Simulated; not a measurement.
# Run report: C₂H₉NOSi, molecular dynamics (part 1 of 2)

System: C₂H₉NOSi, SMILES C[SiH](N)CO.
Method: RKS PBE-d4/6-31G*.

The geometry comes from this level: PBE0-D4/def2-TZVP. Figures and captions count atoms from 1; the log counts them from 0 in places.

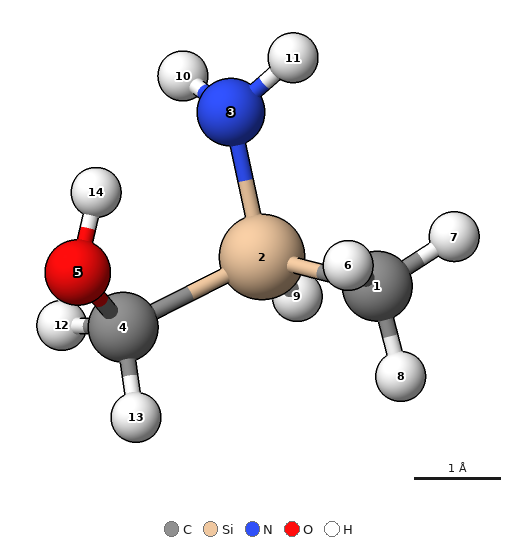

*The input geometry (ball-and-stick view, seen at a tilt; atoms are numbered from 1 in the order of the input).*

**Input file**
```yaml
crystal:
  periodic: [false, false, false]
  atoms:
    - {symbol: C, position_ang: [-1.658546, 0.696496, -0.036158]}
    - {symbol: Si, position_ang: [-0.268290, -0.513969, -0.304894]}
    - {symbol: N, position_ang: [0.196094, -1.124349, 1.253581]}
    - {symbol: C, position_ang: [1.296586, 0.334354, -0.927976]}
    - {symbol: O, position_ang: [1.845261, 1.137287, 0.108945]}
    - {symbol: H, position_ang: [-1.322014, 1.527556, 0.588345]}
    - {symbol: H, position_ang: [-2.519131, 0.225397, 0.445366]}
    - {symbol: H, position_ang: [-1.996030, 1.107268, -0.990797]}
    - {symbol: H, position_ang: [-0.683676, -1.576426, -1.272600]}
    - {symbol: H, position_ang: [0.796449, -1.933107, 1.311103]}
    - {symbol: H, position_ang: [-0.497028, -1.161342, 1.984633]}
    - {symbol: H, position_ang: [2.030388, -0.402708, -1.289955]}
    - {symbol: H, position_ang: [1.078546, 0.990414, -1.776795]}
    - {symbol: H, position_ang: [1.688190, 0.663929, 0.936000]}
basis:
  gaussian: {orbitals: "6-31G*"}
hamiltonian: {xc: {name: PBE}, dispersion: d4}
md: {timestep: 0.5 fs, n_steps: 30, ensemble: nvt_nose_hoover, temperature: 500, initial_velocities: maxwell_boltzmann, seed: 27}
```

Launch command:
```bash
dft run in.yaml --threads 4 --pin off --events-out ev --progress --plain --max-ram 10444MiB
```

**Output**
```
Functional definition: PBE
  name "PBE"
  cite "Perdew, Burke & Ernzerhof, Phys. Rev. Lett. 77, 3865 (1996) doi:10.1103/PhysRevLett.77.3865"
  parent pbe
  parameter kappa = 0.804
  parameter beta = 0.06672455060314922
  exchange = pbe_x(kappa = kappa, mu = beta*pi^2/3)
  correlation = pbe_c(beta = beta)
1259 factors; their error is unknown
mean field evaluation 1: about -13607.9660 eV, gradient 8.8e1 eV
mean field evaluation 2: about -13576.7032 eV, gradient 1.4e2 eV
mean field evaluation 4: about -13623.8817 eV, gradient 9.6e0 eV
mean field evaluation 8: about -13624.0774 eV, gradient 2.6e-1 eV
mean field evaluation 16: about -13623.9933 eV, gradient 3.4e-4 eV
mean field -13623.99330639 eV, -500.6725193356 hartree, gradient 2.7e-5 eV, S^2 0.000000; 0 other end points of the search recorded, 0 dependent functions left out
the calculation of the forces begins
reference -13623.99333541 eV, -500.6725204021 hartree; 25, 25 occupied and 72, 72 virtual orbitals, 1259 factors
md step     0: t =     0.00 fs  T =   500.0 K  F+E_penalty+E_count = -13624.27729853 eV  E_kin = 0.775560 eV  conserved = -13623.50173853 eV  (28 SCF iters)
these checks for a lower state are left out or cut short: starts, cluster_reference, orbital_swaps, neighbouring_geometries, increment
1259 factors; their error is unknown
mean field -13623.98626386 eV, -500.6722605274 hartree, gradient 7.6e-6 eV, S^2 0.000000; 0 other end points of the search recorded, 0 dependent functions left out
the calculation of the forces begins
reference -13623.98629285 eV, -500.6722615927 hartree; 25, 25 occupied and 72, 72 virtual orbitals, 1259 factors
md step     1: t =     0.50 fs  T =   495.7 K  F+E_penalty+E_count = -13624.27040133 eV  E_kin = 0.768909 eV  conserved = -13623.50149216 eV  (29 SCF iters, 3 dispersion substeps)
[... from here on the SCF iterations and repeated set-up lines of each step are left out, up to the last step ...]
md step     2: t =     1.00 fs  T =   457.5 K  F+E_penalty+E_count = -13624.20969540 eV  E_kin = 0.709610 eV  conserved = -13623.50008577 eV  (30 SCF iters, 3 dispersion substeps)
md step     3: t =     1.50 fs  T =   398.2 K  F+E_penalty+E_count = -13624.11592521 eV  E_kin = 0.617709 eV  conserved = -13623.49822057 eV  (29 SCF iters, 3 dispersion substeps)
md step     4: t =     2.00 fs  T =   335.8 K  F+E_penalty+E_count = -13624.01744034 eV  E_kin = 0.520835 eV  conserved = -13623.49661796 eV  (30 SCF iters, 3 dispersion substeps)
md step     5: t =     2.50 fs  T =   285.8 K  F+E_penalty+E_count = -13623.93906691 eV  E_kin = 0.443363 eV  conserved = -13623.49573227 eV  (29 SCF iters, 3 dispersion substeps)
md step     6: t =     3.00 fs  T =   257.4 K  F+E_penalty+E_count = -13623.89486262 eV  E_kin = 0.399265 eV  conserved = -13623.49564762 eV  (30 SCF iters, 3 dispersion substeps)
md step     7: t =     3.50 fs  T =   251.7 K  F+E_penalty+E_count = -13623.88645572 eV  E_kin = 0.390364 eV  conserved = -13623.49617278 eV  (30 SCF iters, 3 dispersion substeps)
md step     8: t =     4.00 fs  T =   263.5 K  F+E_penalty+E_count = -13623.90569112 eV  E_kin = 0.408779 eV  conserved = -13623.49703376 eV  (30 SCF iters, 3 dispersion substeps)
md step     9: t =     4.50 fs  T =   284.3 K  F+E_penalty+E_count = -13623.93881338 eV  E_kin = 0.440980 eV  conserved = -13623.49800786 eV  (29 SCF iters, 3 dispersion substeps)
md step    10: t =     5.00 fs  T =   304.0 K  F+E_penalty+E_count = -13623.97017784 eV  E_kin = 0.471498 eV  conserved = -13623.49892187 eV  (29 SCF iters, 3 dispersion substeps)
md step    11: t =     5.50 fs  T =   313.4 K  F+E_penalty+E_count = -13623.98535240 eV  E_kin = 0.486099 eV  conserved = -13623.49957478 eV  (29 SCF iters, 3 dispersion substeps)
md step    12: t =     6.00 fs  T =   306.4 K  F+E_penalty+E_count = -13623.97453554 eV  E_kin = 0.475234 eV  conserved = -13623.49971268 eV  (30 SCF iters, 3 dispersion substeps)
md step    13: t =     6.50 fs  T =   282.3 K  F+E_penalty+E_count = -13623.93646431 eV  E_kin = 0.437823 eV  conserved = -13623.49914582 eV  (29 SCF iters, 3 dispersion substeps)
md step    14: t =     7.00 fs  T =   247.3 K  F+E_penalty+E_count = -13623.88097321 eV  E_kin = 0.383602 eV  conserved = -13623.49796867 eV  (29 SCF iters, 3 dispersion substeps)
md step    15: t =     7.50 fs  T =   213.5 K  F+E_penalty+E_count = -13623.82711273 eV  E_kin = 0.331144 eV  conserved = -13623.49665622 eV  (29 SCF iters, 3 dispersion substeps)
md step    16: t =     8.00 fs  T =   193.8 K  F+E_penalty+E_count = -13623.79568961 eV  E_kin = 0.300626 eV  conserved = -13623.49583958 eV  (29 SCF iters, 3 dispersion substeps)
md step    17: t =     8.50 fs  T =   196.4 K  F+E_penalty+E_count = -13623.79969494 eV  E_kin = 0.304674 eV  conserved = -13623.49589180 eV  (29 SCF iters, 3 dispersion substeps)
md step    18: t =     9.00 fs  T =   221.0 K  F+E_penalty+E_count = -13623.83859109 eV  E_kin = 0.342839 eV  conserved = -13623.49673332 eV  (29 SCF iters, 3 dispersion substeps)
md step    19: t =     9.50 fs  T =   259.5 K  F+E_penalty+E_count = -13623.89936543 eV  E_kin = 0.402501 eV  conserved = -13623.49798404 eV  (30 SCF iters, 3 dispersion substeps)
md step    20: t =    10.00 fs  T =   299.4 K  F+E_penalty+E_count = -13623.96233369 eV  E_kin = 0.464423 eV  conserved = -13623.49920082 eV  (30 SCF iters, 3 dispersion substeps)
md step    21: t =    10.50 fs  T =   328.6 K  F+E_penalty+E_count = -13624.00818177 eV  E_kin = 0.509674 eV  conserved = -13623.49999935 eV  (30 SCF iters, 3 dispersion substeps)
md step    22: t =    11.00 fs  T =   338.9 K  F+E_penalty+E_count = -13624.02413530 eV  E_kin = 0.525734 eV  conserved = -13623.50011676 eV  (30 SCF iters, 3 dispersion substeps)
md step    23: t =    11.50 fs  T =   329.1 K  F+E_penalty+E_count = -13624.00808101 eV  E_kin = 0.510535 eV  conserved = -13623.49949404 eV  (30 SCF iters, 3 dispersion substeps)
md step    24: t =    12.00 fs  T =   305.1 K  F+E_penalty+E_count = -13623.96939375 eV  E_kin = 0.473231 eV  conserved = -13623.49833995 eV  (30 SCF iters, 3 dispersion substeps)
md step    25: t =    12.50 fs  T =   277.8 K  F+E_penalty+E_count = -13623.92560770 eV  E_kin = 0.430905 eV  conserved = -13623.49709870 eV  (31 SCF iters, 3 dispersion substeps)
md step    26: t =    13.00 fs  T =   259.1 K  F+E_penalty+E_count = -13623.89556436 eV  E_kin = 0.401895 eV  conserved = -13623.49627757 eV  (30 SCF iters, 3 dispersion substeps)
md step    27: t =    13.50 fs  T =   256.8 K  F+E_penalty+E_count = -13623.89168427 eV  E_kin = 0.398301 eV  conserved = -13623.49620408 eV  (31 SCF iters, 3 dispersion substeps)
md step    28: t =    14.00 fs  T =   271.5 K  F+E_penalty+E_count = -13623.91500447 eV  E_kin = 0.421193 eV  conserved = -13623.49686100 eV  (31 SCF iters, 3 dispersion substeps)
md step    29: t =    14.50 fs  T =   297.1 K  F+E_penalty+E_count = -13623.95542664 eV  E_kin = 0.460820 eV  conserved = -13623.49791124 eV  (31 SCF iters, 3 dispersion substeps)
these checks for a lower state are left out or cut short: starts, cluster_reference, orbital_swaps, neighbouring_geometries, increment
1259 factors; their error is unknown
mean field -13623.71259975 eV, -500.6622035569 hartree, gradient 1.1e-5 eV, S^2 0.000000; 0 other end points of the search recorded, 0 dependent functions left out
the calculation of the forces begins
reference -13623.71262917 eV, -500.6622046381 hartree; 25, 25 occupied and 72, 72 virtual orbitals, 1259 factors
1259 factors; their error is unknown
mean field evaluation 256: about -13623.5579 eV, gradient 1.1e1 eV
mean field -13623.71259975 eV, -500.6622035569 hartree, gradient 1.5e-5 eV, S^2 0.000000; 1 other end points of the search recorded, 0 dependent functions left out
the calculation of the forces begins
reference -13623.71262917 eV, -500.6622046381 hartree; 25, 25 occupied and 72, 72 virtual orbitals, 1259 factors
md step    30: t =    15.00 fs  T =   323.4 K  F+E_penalty+E_count = -13623.99684980 eV  E_kin = 0.501572 eV  conserved = -13623.49887203 eV  (30 SCF iters, 3 dispersion substeps)
```

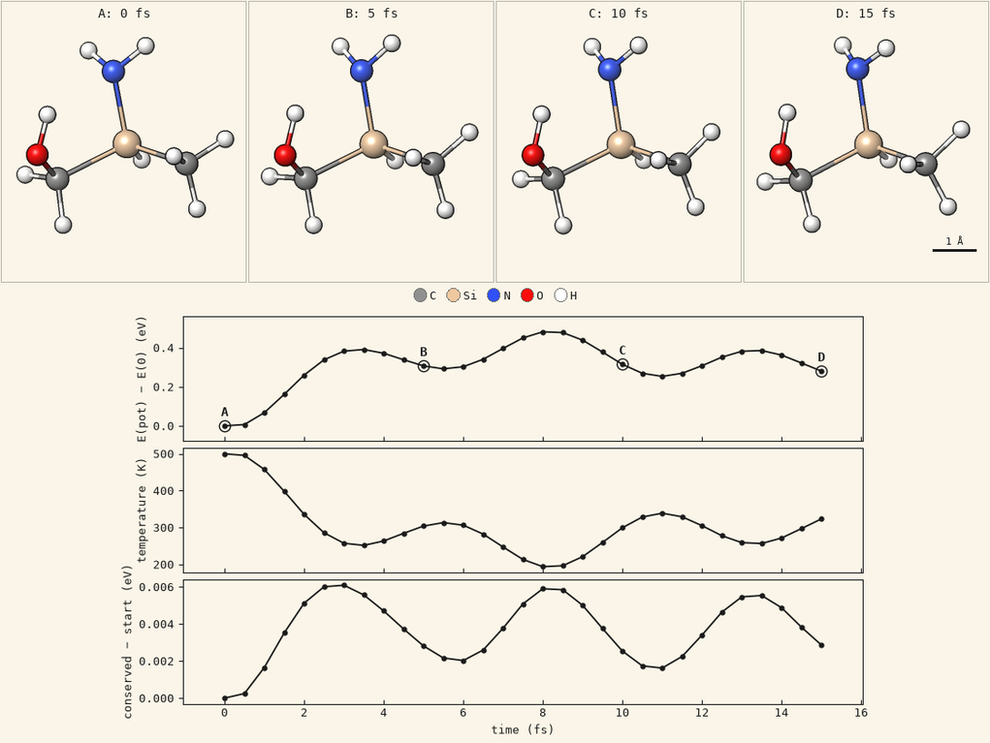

*Frames of the molecular dynamics (ball-and-stick, seen at a tilt) above the curves, on which the letters mark them.*

The trajectory kept here has 31 frames over 15 fs. The temperature starts at 500 K, ranges from 194 to 500 K and averages 273 K over the second half. The potential energy ends 0.280 eV above its first value. The conserved quantity stays within 0.0061 eV. After an unweighted best fit of the last frame on the first, the root-mean-square displacement is 0.18 Å, and H10 has moved furthest (0.33 Å).

```
Total energy: -13623.99687922 eV, -500.6726506347 hartree
Atom 0 at    -1.583716     0.694891    -0.052506 Å, force    -2.439270     0.364834     0.644925 eV/Å
Atom 1 at    -0.251978    -0.529887    -0.331846 Å, force     0.088353    -0.705059     1.188921 eV/Å
Atom 2 at     0.162141    -1.160888     1.305208 Å, force     0.649851    -0.288267    -1.258475 eV/Å
Atom 3 at     1.271482     0.365667    -0.949106 Å, force     1.691968    -1.100936    -0.086913 eV/Å
Atom 4 at     1.822975     1.163341     0.127493 Å, force    -0.235017    -0.648744     0.130233 eV/Å
Atom 5 at    -1.148647     1.590286     0.394409 Å, force     0.124501     0.459188     0.130899 eV/Å
Atom 6 at    -2.344307     0.293488     0.728984 Å, force     0.918811     0.472253    -1.079022 eV/Å
Atom 7 at    -2.197376     1.020788    -0.951138 Å, force     0.671747    -0.381620     0.679527 eV/Å
Atom 8 at    -0.789172    -1.554894    -1.250942 Å, force     0.075294    -0.545266    -0.375317 eV/Å
Atom 9 at     0.529904    -2.135705     1.356473 Å, force    -0.494863     0.906107     0.321604 eV/Å
Atom 10 at    -0.442022    -0.878678     2.073330 Å, force    -0.069986    -0.374037     0.116887 eV/Å
Atom 11 at     2.065451    -0.346688    -1.459542 Å, force    -1.018038     1.096097     0.751198 eV/Å
Atom 12 at     0.929439     1.058958    -1.703996 Å, force    -0.005141     0.540859    -0.728762 eV/Å
Atom 13 at     1.750957     0.577140     0.933465 Å, force     0.041789     0.204591    -0.435704 eV/Å
Dipole moment:    -0.286015    -0.356281     0.171614 e Å
```

**Trajectory as extended XYZ (Å, eV, eV/Å), 15 of the 31 frames kept, from step=0 to step=30**
```
14
Properties=species:S:1:pos:R:3:forces:R:3 step=0 time_fs=0.0 energy=-13624.27730 temperature=500.0
C    -1.6585    0.6965   -0.0362   -0.0187  -0.0165   0.0108
Si   -0.2683   -0.5140   -0.3049   -0.1223  -0.0555  -0.3510
N     0.1961   -1.1243    1.2536    0.2922   0.3157   0.1968
C     1.2966    0.3344   -0.9280   -0.0056  -0.1134   0.0830
O     1.8453    1.1373    0.1089    0.3046   0.8919  -0.3599
H    -1.3220    1.5276    0.5883    0.0975   0.2703   0.1902
H    -2.5191    0.2254    0.4454   -0.2927  -0.1264   0.1600
H    -1.9960    1.1073   -0.9908   -0.1188   0.1469  -0.2964
H    -0.6837   -1.5764   -1.2726   -0.1218  -0.2076  -0.2133
H     0.7964   -1.9331    1.3111    0.3229  -0.4374   0.0190
H    -0.4970   -1.1613    1.9846   -0.3891  -0.0262   0.3823
H     2.0304   -0.4027   -1.2900    0.2741  -0.2953  -0.2097
H     1.0785    0.9904   -1.7768   -0.0536   0.2153  -0.2973
H     1.6882    0.6639    0.9360   -0.1687  -0.5618   0.6855
14
Properties=species:S:1:pos:R:3:forces:R:3 step=2 time_fs=1.0 energy=-13624.20969 temperature=457.5
C    -1.6525    0.6966   -0.0381   -1.0835  -0.9167  -0.5551
Si   -0.2653   -0.5122   -0.3061   -0.3726  -0.4673  -0.5049
N     0.1939   -1.1264    1.2532   -0.6210   0.3559   1.2771
C     1.2907    0.3420   -0.9218    0.9041  -1.3927   0.0842
O     1.8431    1.1363    0.1039    0.1340   0.4771   1.0011
H    -1.2898    1.5018    0.5597    0.2913   1.0473   0.7534
H    -2.5154    0.1984    0.4849    0.4288   0.4099  -0.3563
H    -2.0028    1.1092   -1.0103   -0.0007  -0.1318   0.3187
H    -0.7161   -1.5815   -1.2782    0.0426  -0.0137  -0.0354
H     0.7706   -1.9471    1.3268    0.4578  -0.5580  -0.0593
H    -0.5027   -1.1532    2.0255    0.4366   0.1036  -0.6751
H     2.0594   -0.4055   -1.3016   -0.4584   0.2743   0.0852
H     1.0678    0.9753   -1.7568   -0.2034   0.7447  -0.9332
H     1.6837    0.6455    0.9541    0.0443   0.0673  -0.4002
14
Properties=species:S:1:pos:R:3:forces:R:3 step=4 time_fs=2.0 energy=-13624.01744 temperature=335.8
C    -1.6472    0.6960   -0.0404   -1.7435  -1.3985  -0.8265
Si   -0.2624   -0.5106   -0.3076   -0.6191  -0.8622  -0.6326
N     0.1913   -1.1282    1.2537   -0.9689   0.1577   2.0111
C     1.2856    0.3486   -0.9155    1.5247  -2.1869  -0.1028
O     1.8410    1.1357    0.0994    0.0270   0.2064   2.0140
H    -1.2549    1.4859    0.5380    0.3690   1.4573   1.0347
H    -2.5078    0.1752    0.5211    0.8875   0.8139  -0.7466
H    -2.0096    1.1099   -1.0268    0.0947  -0.3319   0.7900
H    -0.7481   -1.5867   -1.2841    0.2091   0.1640   0.1290
H     0.7490   -1.9663    1.3418    0.3728  -0.3831  -0.1552
H    -0.5045   -1.1440    2.0602    0.9083   0.1806  -1.3792
H     2.0842   -0.4058   -1.3126   -0.9728   0.6317   0.2831
H     1.0551    0.9672   -1.7456   -0.2823   1.0256  -1.2689
H     1.6795    0.6276    0.9686    0.1935   0.5256  -1.1500
```

Run time: the run behind this (14 atoms in its input) needed 39 s of wall time on 4 threads of Arm Neoverse V1. The host was shared with other jobs. The program was a development build.
